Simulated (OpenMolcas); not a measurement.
**Ho³⁺ among point charges: CASSCF levels and susceptibility**

How does a field of 6 point charges split the states of Ho³⁺, and what χT follows?

Program: OpenMolcas 26.06. Level of theory: state-averaged CASSCF, spin-orbit coupling by RASSI with atomic mean-field integrals. These are calculated values, not measurements, unless marked.

## 1. The atom as given

* Species: Ho³⁺ (holmium, Z = 67, 64 electrons)
* Basis: ANO-RCC-VTZP [8s7p5d3f2g1h], 104 functions
* Scalar Hamiltonian: DKH2, point nucleus
* Inactive shells: 1s 2s 2p 3s 3p 3d 4s 4p 4d 5s 5p
* Active space: 10 electrons in 7 orbitals (4f)
* Some configurations of this space: 4f10
* Orbitals: optimised for the highest spin of each parity, averaged over all roots

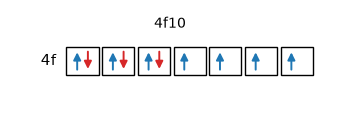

Occupation of the outer shells (arrows by Hund's rule).

The ion sits among 6 point charges of -1 e arranged as a trigonal prism (D3h), 2.9 Å from the ion, with a polar angle of 50.6° against the regular 49.1°.

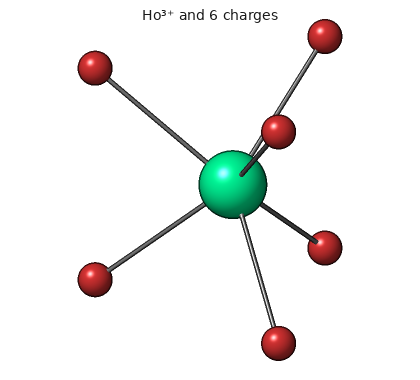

The ion and the point charges (red).

Each step is its own input file, run in one work folder so that later steps find the files of earlier ones. Labels, J, g values, rates, χT and fits are worked out afterwards by a script from the matrices that RASSI stores.

## 2. One- and two-electron integrals

File a.inp:

```
&GATEWAY
Coord
1

Ho 0.0 0.0 0.0
Basis=ANO-RCC-VTZP
Group=NoSym
NoMove
AngMom=0.0 0.0 0.0
AMFI
XField
6 Angstrom 0
2.240060 0.000000 1.841774 -1.000000
-1.120030 1.939949 1.841774 -1.000000
-1.120030 -1.939949 1.841774 -1.000000
2.240060 0.000000 -1.841774 -1.000000
-1.120030 1.939949 -1.841774 -1.000000
-1.120030 -1.939949 -1.841774 -1.000000
&SEWARD
```

The program printed:

```text
Basis set label: HO.ANO-RCC...8S7P5D3F2G1H.

      Electronic valence basis set:
      ------------------
      Associated Effective Charge  67.000000 au
      Associated Actual Charge     67.000000 au
      Nuclear Model: Point charge

      Shell  nPrim  nBasis  Cartesian Spherical Contaminant
         s      25       8        X
         p      22       7        X
         d      15       5                 X
         f      11       3                 X
         g       4       2                 X
         h       2       1                 X
                  Relativistic Douglas-Kroll-Hess integrals:
                    - DKH order of Hamiltonian: 2
                    - DKH order of Properties : 0
                  Atomic mean-field integrals
```

## 3. Reference wave functions, quintets, 35 roots

File a.inp:

```
&RASSCF
FileOrb=start.orb
Symmetry=1
Spin=5
nActEl=10 0 0
Inactive=27
Ras2=7
CIRoot=35 35 1
SDav=35
CIMx=300
Iter=120 100
PrWF=0.3
OrbListing=Nothing
MaxOrb=0
>>> COPY $Project.JobIph JOB001
```

start.orb holds the contracted functions of the basis, ordered by shell, or the orbitals of the step before.

The program printed, shortened:

```text
[...]
      Number of active orbitals                  7
[...]
      Spin quantum number                      2.0
[...]
      Active orbitals                            7
[...]
      Number of CSFs                            35
      Number of root(s) required                35
[...]
      Convergence after 10 iterations
[...]
      Natural orbitals and occupation numbers for root  1
      sym 1:   1.502249   1.499993   1.499993   1.000017   1.500004   1.500003   1.497742
      Natural orbitals and occupation numbers for root  2
      sym 1:   1.499937   1.500000   1.500000   1.000000   1.500000   1.500000   1.500063
      Natural orbitals and occupation numbers for root  3
      sym 1:   1.504591   1.000000   1.000021   1.999979   1.504599   1.495409   1.495401
::    RASSCF root number  1 Total energy: -12606.85849028
::    RASSCF root number  2 Total energy: -12606.85849027
::    RASSCF root number  3 Total energy: -12606.85844753
[...]
::    RASSCF root number 27 Total energy: -12606.73004112
::    RASSCF root number 28 Total energy: -12606.73004112
::    RASSCF root number 29 Total energy: -12606.72993383
::    RASSCF root number 30 Total energy: -12606.72992776
```

## 4. Reference wave functions, triplets, 162 roots

File a.inp:

```
&RASSCF
FileOrb=start.orb
Symmetry=1
Spin=3
nActEl=10 0 0
Inactive=27
Ras2=7
CIRoot=162 162 1
SDav=210
CIMx=300
Iter=120 100
PrWF=0.3
OrbListing=Nothing
MaxOrb=0
CIOnly
>>> COPY $Project.JobIph JOB002
```

The program printed, shortened:

```text
[...]
      Number of active orbitals                  7
[...]
      Spin quantum number                      1.0
[...]
      Active orbitals                            7
[...]
      Number of CSFs                           210
      Number of root(s) required               162
[...]
      Natural orbitals and occupation numbers for root  1
      sym 1:   1.451716   1.395760   1.395760   1.443642   1.431085   1.431085   1.450952
      Natural orbitals and occupation numbers for root  2
      sym 1:   1.451614   1.398344   1.408366   1.460124   1.429195   1.402107   1.450250
      Natural orbitals and occupation numbers for root  3
      sym 1:   1.450376   1.428881   1.398405   1.402276   1.408287   1.460270   1.451506
::    RASSCF root number  1 Total energy: -12606.76105412
::    RASSCF root number  2 Total energy: -12606.76105369
::    RASSCF root number  3 Total energy: -12606.76105369
[...]
::    RASSCF root number 27 Total energy: -12606.72382426
::    RASSCF root number 28 Total energy: -12606.72382426
::    RASSCF root number 29 Total energy: -12606.72370784
::    RASSCF root number 30 Total energy: -12606.72370381
```

CIOnly: the orbitals of an earlier block are kept, and only the CI is solved.

## 5. Reference wave functions, singlets, 162 roots

File a.inp:

```
&RASSCF
FileOrb=start.orb
Symmetry=1
Spin=1
nActEl=10 0 0
Inactive=27
Ras2=7
CIRoot=162 162 1
SDav=196
CIMx=300
Iter=120 100
PrWF=0.3
OrbListing=Nothing
MaxOrb=0
CIOnly
>>> COPY $Project.JobIph JOB003
```

The program printed, shortened:

```text
[...]
      Number of active orbitals                  7
[...]
      Spin quantum number                      0.0
[...]
      Active orbitals                            7
[...]
      Number of CSFs                           196
      Number of root(s) required               162
[...]
      Natural orbitals and occupation numbers for root  1
      sym 1:   1.570092   1.582298   1.582298   1.042257   1.322654   1.322654   1.577748
      Natural orbitals and occupation numbers for root  2
      sym 1:   1.783390   1.597689   1.266139   1.110041   1.352639   1.372197   1.517905
      Natural orbitals and occupation numbers for root  3
      sym 1:   1.589028   1.350152   1.784034   1.110249   1.264417   1.374477   1.527644
::    RASSCF root number  1 Total energy: -12606.70188432
::    RASSCF root number  2 Total energy: -12606.70186900
::    RASSCF root number  3 Total energy: -12606.70186900
[...]
::    RASSCF root number 27 Total energy: -12606.67013689
::    RASSCF root number 28 Total energy: -12606.67013689
::    RASSCF root number 29 Total energy: -12606.66986718
::    RASSCF root number 30 Total energy: -12606.66986717
```

CIOnly: the orbitals of an earlier block are kept, and only the CI is solved.

## 6. RASSI: spin-orbit coupling between the states

File a.inp:

```
&RASSI
NrOfJobIphs=3 30 99 31
1 2 3 4 5 6 7 8 9 10 11 12 13 14 15 16 17 18 19 20 21 22 23 24 25 26 27
28 29 30
1 2 3 4 5 6 7 8 9 10 11 12 13 14 15 16 17 18 19 20 21 22 23 24 25 26 27
28 29 30 31 32 33 34 35 36 37 38 39 40 41 42 43 44 45 46 47 48 49 50 51
52 53 54 55 56 57 58 59 60 61 62 63 64 65 66 67 68 69 70 71 72 73 74 75
76 77 78 79 80 81 82 83 84 85 86 87 88 89 90 91 92 93 94 95 96 97 98 99
1 2 3 4 5 6 7 8 9 10 11 12 13 14 15 16 17 18 19 20 21 22 23 24 25 26 27
28 29 30 31
IphNames
JOB001
JOB002
JOB003
EJob
SpinOrbit
DIPRint=1.0
SOCoupling=1000.0
Subsets=2
Property=9
'ANGMOM' 1 'ANGMOM' 2 'ANGMOM' 3 'MLTPL  1' 1 'MLTPL  1' 2 'MLTPL  1' 3
'AMFI' 1 'AMFI' 2 'AMFI' 3
SOProperty=3
'ANGMOM' 1 'ANGMOM' 2 'ANGMOM' 3
```

The program printed:

```text
SPIN-FREE ENERGIES:
  (Shifted by EMIN (a.u.) =     -12606.8584902784)

 SF State       Relative EMIN(au)   Rel lowest level(eV)    D:o, cm**(-1)      L_eff

     1             0.0000000000        0.0000000000              0.0000         6.0
     2             0.0000000107        0.0000002916              0.0024         6.0
     3             0.0000427442        0.0011631277              9.3813         6.0
     4             0.0000427442        0.0011631277              9.3813         6.0
     5             0.0001390224        0.0037829934             30.5119         6.0
     6             0.0001390224        0.0037829934             30.5119         6.0
     7             0.0002555726        0.0069544850             56.0917         6.0
     8             0.0002645665        0.0071992202             58.0656         6.0
     9             0.0003743881        0.0101876202             82.1687         6.0
    10             0.0003743881        0.0101876202             82.1687         6.0
    11             0.0004548506        0.0123771162             99.8282         6.0
    12             0.0004548506        0.0123771162             99.8282         6.0
    13             0.0004837447        0.0131633639            106.1697         6.0
    14             0.0815005235        2.2177422245          17887.2974         3.0
    15             0.0815282949        2.2184979212          17893.3925         3.0
    16             0.0815282949        2.2184979212          17893.3925         3.0
    17             0.0816893677        2.2228809374          17928.7439         3.0
    18             0.0816893677        2.2228809374          17928.7439         3.0
    19             0.0817737770        2.2251778313          17947.2696         0.0
    20             0.0822289093        2.2375626105          18047.1595         3.0
    21             0.0822338880        2.2376980893          18048.2523         3.0
    31             0.0974361571        2.6513729044          21384.7647         7.0
    32             0.0974365864        2.6513845876          21384.8589         7.0
    33             0.0974365864        2.6513845876          21384.8589         7.0
    34             0.0974384619        2.6514356230          21385.2705         7.0
    35             0.0974384619        2.6514356230          21385.2705         7.0
    36             0.0974430878        2.6515614990          21386.2858         7.0
    37             0.0974439768        2.6515856912          21386.4809         7.0
    38             0.0974544896        2.6518717581          21388.7882         7.0
    39             0.0974544896        2.6518717581          21388.7882         7.0
    40             0.0974747201        2.6524222572          21393.2283         7.0
    41             0.0974747201        2.6524222572          21393.2283         7.0
    42             0.0975078028        2.6533224842          21400.4891         7.0
    43             0.0975078036        2.6533225068          21400.4893         7.0
    44             0.0975564726        2.6546468573          21411.1709         7.0
    45             0.0975564726        2.6546468573          21411.1709         7.0
    46             0.1242950389        3.3822403122          27279.6078         5.0
    47             0.1242950389        3.3822403122          27279.6078         5.0
    48             0.1243862748        3.3847229660          27299.6318         5.0
    49             0.1243862748        3.3847229660          27299.6318         5.0
Eigenvalues of complex Hamiltonian:
   -----------------------------------
  (Shifted by EMIN (a.u.) =     -12606.8584902784)

 SO State       Relative EMIN(au)   Rel lowest level(eV)    D:o, cm**(-1)     J-value

     1            -0.0364071625        0.0000000000              0.0000         2.4
     2            -0.0364071625        0.0000000000              0.0000         2.4
     3            -0.0363795922        0.0007502274              6.0510         4.3
     4            -0.0363795922        0.0007502274              6.0510         4.3
     5            -0.0363241457        0.0022590019             18.2201         5.5
     6            -0.0363241294        0.0022594478             18.2237         5.5
     7            -0.0362513233        0.0042406026             34.2028         6.4
     8            -0.0362513233        0.0042406026             34.2028         6.4
     9            -0.0361723557        0.0063894187             51.5341         7.0
    10            -0.0361723557        0.0063894187             51.5341         7.0
    11            -0.0361005773        0.0083426090             67.2877         7.5
    12            -0.0360951740        0.0084896395             68.4736         7.5
    13            -0.0360373164        0.0100640260             81.1718         7.8
    14            -0.0360373164        0.0100640260             81.1718         7.8
    15            -0.0359979880        0.0111342067             89.8034         7.9
    16            -0.0359979880        0.0111342063             89.8034         7.9
    17            -0.0359843554        0.0115051690             92.7954         8.0
    18            -0.0130540187        0.6354714168           5125.4226         2.2
    19            -0.0130540187        0.6354714168           5125.4226         2.2
    20            -0.0130015706        0.6368986024           5136.9337         4.0
    21            -0.0130015703        0.6368986101           5136.9337         4.0
    22            -0.0129293908        0.6388627141           5152.7753         5.1
    23            -0.0129293908        0.6388627141           5152.7753         5.1
    24            -0.0128507735        0.6410019991           5170.0298         5.8
    25            -0.0128507735        0.6410019991           5170.0298         5.8
    26            -0.0127774853        0.6429962734           5186.1147         6.4
    27            -0.0127765895        0.6430206496           5186.3113         6.4
    28            -0.0127173792        0.6446318433           5199.3065         6.7
    29            -0.0127173792        0.6446318433           5199.3065         6.7
    30            -0.0126786971        0.6456844388           5207.7962         6.9
    31            -0.0126786970        0.6456844395           5207.7962         6.9
    32            -0.0126653102        0.6460487152           5210.7343         7.0
    33             0.0039454246        1.0980498346           8856.3692         2.0
    34             0.0039454248        1.0980498407           8856.3692         2.0
    35             0.0040190615        1.1000535978           8872.5306         3.7
    36             0.0040190615        1.1000535979           8872.5306         3.7
    37             0.0041065801        1.1024350995           8891.7387         4.6
    38             0.0041065801        1.1024350996           8891.7387         4.6
    39             0.0041904341        1.1047168838           8910.1426         5.3
    40             0.0041914268        1.1047438940           8910.3604         5.3
    41             0.0042599551        1.1066086459           8925.4007         5.7
Weights of the five most important spin-orbit-free states for each spin-orbit state.

 SO State  Total energy (au)           Spin-free states, spin, and weights
 -------------------------------------------------------------------------------------------------------
    1        -0.036407       2 2.0  0.4724    1 2.0  0.4724   45 1.0  0.0268   44 1.0  0.0268  145 0.0  0.0007
    2        -0.036407       2 2.0  0.4724    1 2.0  0.4724   44 1.0  0.0268   45 1.0  0.0268  146 0.0  0.0007
    3        -0.036380       3 2.0  0.3539    4 2.0  0.3539    1 2.0  0.1185    2 2.0  0.1185   42 1.0  0.0235
    4        -0.036380       3 2.0  0.3539    4 2.0  0.3539    1 2.0  0.1185    2 2.0  0.1185   42 1.0  0.0235
    5        -0.036324       6 2.0  0.2586    5 2.0  0.2586    4 2.0  0.1897    3 2.0  0.1897    1 2.0  0.0477
    6        -0.036324       5 2.0  0.2586    6 2.0  0.2586    3 2.0  0.1897    4 2.0  0.1897    2 2.0  0.0477
    7        -0.036251       6 2.0  0.2232    5 2.0  0.2232    7 2.0  0.1849    8 2.0  0.1834    4 2.0  0.0813
    8        -0.036251       5 2.0  0.2232    6 2.0  0.2232    7 2.0  0.1849    8 2.0  0.1834    3 2.0  0.0813
    9        -0.036172       7 2.0  0.2324    8 2.0  0.2239    6 2.0  0.2053    9 2.0  0.1271   10 2.0  0.1271
   10        -0.036172       7 2.0  0.2324    8 2.0  0.2239    5 2.0  0.2053   10 2.0  0.1271    9 2.0  0.1271
   11        -0.036101       7 2.0  0.2874   10 2.0  0.2105    9 2.0  0.2105   11 2.0  0.0846   12 2.0  0.0846
   12        -0.036095       8 2.0  0.2873    9 2.0  0.2161   10 2.0  0.2161   11 2.0  0.0849   12 2.0  0.0849
```

These steps took 1.9 min in all on 1 thread, shared host.

Spin-free states:

```tsv
state	degeneracy	E (cm-1)	free-ion L (%)
quintet	2	0	I (100)
5E	2	9	I (100)
5E	2	31	I (100)
5A1	1	56	I (100)
5A2	1	58	I (100)
5E	2	82	I (100)
5E	2	100	I (100)
5A1	1	106	I (100)
5A2	1	17887	F (100)
5E	2	17893	F (100)
5E	2	17929	F (100)
5A1	1	17947	S (100)
5A1	1	18047	F (100)
5A2	1	18048	F (100)
triplet	5	21385	K (100)
triplet	2	21386	K (100)
3E	2	21389	K (100)
3E	2	21393	K (100)
triplet	2	21400	K (100)
3E	2	21411	K (100)
3E	2	27280	H (100)
3E	2	27300	H (100)
3A2	1	27332	H (100)
3A1	1	27333	H (100)
```

With spin-orbit coupling:

| E (cm-1) | Degeneracy | Label | 2S+1 | J | abs mJ (%) | g |
| --- | --- | --- | --- | --- | --- | --- |
| 0.0 | 2 | E | 5 | 8.00 | 8 (100) | 0.00 0.00 19.90 |
| 6.1 | 2 | E | 5 | 8.00 | 7 (100) | 0.00 0.00 17.41 |
| 18.2 | 2 |  | 5 | 8.00 | 6 (100) | 0.00 0.00 14.92 |
| 34.2 | 2 | E | 5 | 8.00 | 5 (100) | 0.00 0.00 12.42 |
| 51.5 | 2 | E | 5 | 8.00 | 4 (100) | 0.00 0.00 9.93 |
| 67.3 | 1 | A1 | 5 | 8.00 | 3 (100) |  |
| 68.5 | 1 | A2 | 5 | 8.00 | 3 (100) |  |
| 81.2 | 2 | E | 5 | 8.00 | 2 (100) | 0.00 0.00 4.96 |
| 89.8 | 2 | E | 5 | 8.00 | 1 (100) | 0.00 0.00 2.48 |
| 92.8 | 1 | A1 | 5 | 8.00 | 0 (100) |  |
| 5125 | 2 | E | 5 | 7.00 | 7 (100) | 0.00 0.00 16.45 |
| 5137 | 2 |  | 5 | 7.00 | 6 (100) | 0.00 0.00 14.10 |
| 5153 | 2 | E | 5 | 7.00 | 5 (100) | 0.00 0.00 11.75 |
| 5170 | 2 | E | 5 | 7.00 | 4 (100) | 0.00 0.00 9.39 |
| 5186 | 1 | A2 | 5 | 7.00 | 3 (100) |  |
| 5186 | 1 | A1 | 5 | 7.00 | 3 (100) |  |
| 5199 | 2 | E | 5 | 7.00 | 2 (100) | 0.00 0.00 4.69 |
| 5208 | 2 | E | 5 | 7.00 | 1 (100) | 0.00 0.00 2.34 |
| 5211 | 1 | A2 | 5 | 7.00 | 0 (100) |  |
| 8856 | 2 |  | 5 | 6.00 | 6 (100) | 0.00 0.00 12.87 |
| 8873 | 2 | E | 5 | 6.00 | 5 (100) | 0.00 0.00 10.73 |
| 8892 | 2 | E | 5 | 6.00 | 4 (100) | 0.00 0.00 8.57 |
| 8910 | 1 | A2 | 5 | 6.00 | 3 (100) |  |
| 8910 | 1 | A1 | 5 | 6.00 | 3 (100) |  |

The table of states holds 24 of 96 computed; the rest, higher up, is left out. Labels of spin-orbit levels are those of the rotation subgroup (D3 for D3h). Principal g values are given for doublets only; a zero marks a field direction without first-order Zeeman splitting.

Powder χT (cm³ K/mol): 13.04 at 2 K, 13.41 at 5 K, 13.58 at 10 K, 13.72 at 20 K, 13.85 at 50 K, 13.90 at 100 K, 13.92 at 150 K, 13.92 at 200 K, 13.93 at 250 K, 13.93 at 300 K.

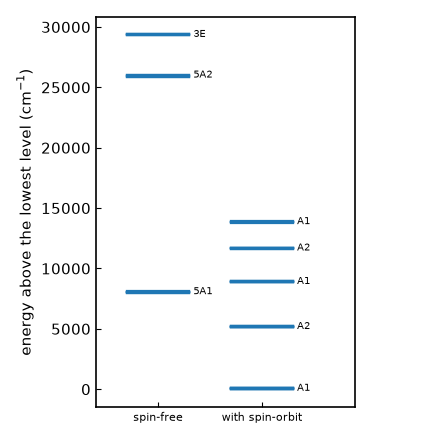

The states in the field without (left) and with (right) spin-orbit coupling.

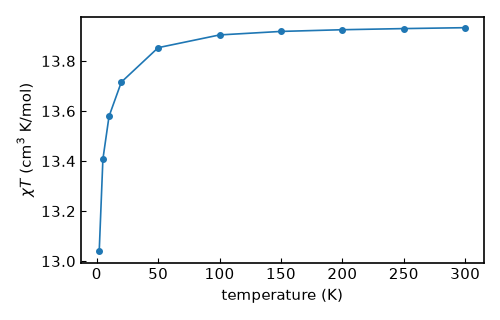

χT against temperature.

Stevens parameters of the J = 8 multiplet, 93 cm⁻¹ wide (cm⁻¹): B20 = -5.013e-01, B40 = 6.435e-04, B60 = -2.831e-07, B66 = -3.550e-06.

Orbitals of the lowest block (energies include the constant potential of the surroundings):

```tsv
shell	space	energy (hartree)	mean occupation	⟨r²⟩ (bohr²)
1s	inactive	-2051.2743	2.000	0.000555
2s	inactive	-348.0286	2.000	0.00908
2p	inactive	-309.0032	6.000	0.00737
3s	inactive	-79.8343	2.000	0.0600
3p	inactive	-67.5928	6.000	0.0602
3d	inactive	-51.6406	10.000	0.0506
4s	inactive	-16.8271	2.000	0.304
4p	inactive	-12.6807	6.000	0.343
4d	inactive	-6.8753	10.000	0.413
4f	RAS2		10.000	0.740
5s	inactive	-2.2647	2.000	1.83
5p	inactive	-1.1512	6.000	2.45
```

## 7. Results

| quantity | value |
| --- | --- |
| method | CASSCF |
| spin-free ground state | quintet, 2-fold in its orbital part |
| first state of the same spin within the active space | 5E at 9.38 cm⁻¹ |
| lowest level | 2-fold E, g = 0.00, 0.00, 19.90 |
| next level | 6.1 cm⁻¹ |
| χT at 300 K | 13.93 cm³ K/mol |
| effective moment at 300 K | 10.56 μB |

**Reading.** The spin-free ground state (quintet) comes to 100 % from free-ion I terms and keeps the highest spin of the shell. The triplets, singlets rest on orbitals optimised for another spin in at least one step, which raises them against the optimised states. Not all states of the active space went into the spin-orbit step. High states of lower spin are left out of the spin-orbit mixing, and CASSCF puts spin-flip levels too high. This is an electrostatic model: the charges have no orbitals.
